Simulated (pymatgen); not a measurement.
# How thermal motion changes the powder pattern of Ag₃AuS₂

Ag₃AuS₂ (space group R3̄m, No. 166), a = 7.911 Å and c = 8.426 Å (computed by DFT). The lines were computed for Cu Kα radiation (1.5418 Å) by kinematic theory, once with the atoms at rest and then with B factors that average 0.44 Å², 0.88 Å² and 1.76 Å². Each pattern is scaled to its strongest line; the right panel compares each line with its height for atoms at rest, relative to the line at the lowest angle.

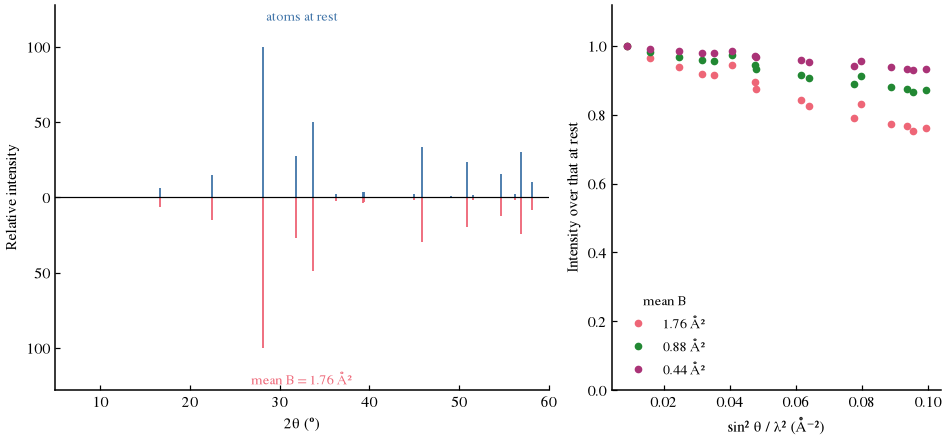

Thermal motion leaves every line where it is and weakens it by exp(−2B sin² θ/λ²), the more the higher the angle. (042) at 58.14°, the line at the highest angle that all runs share, keeps 76 % of its intensity when B averages 1.76 Å², measured against (101) at 16.68°. The formula with that mean B gives 73 %. The difference comes from the atoms' unlike B factors, which weigh differently in each line. The structure is taken as given: this run doesn't tell whether it is the form that the compound takes at room conditions.

Wall times of the underlying runs (pymatgen, X-ray powder pattern, Ag3AuS2): 4 runs, 1.2 s each, on 1 thread of Arm Neoverse V2, shared host.
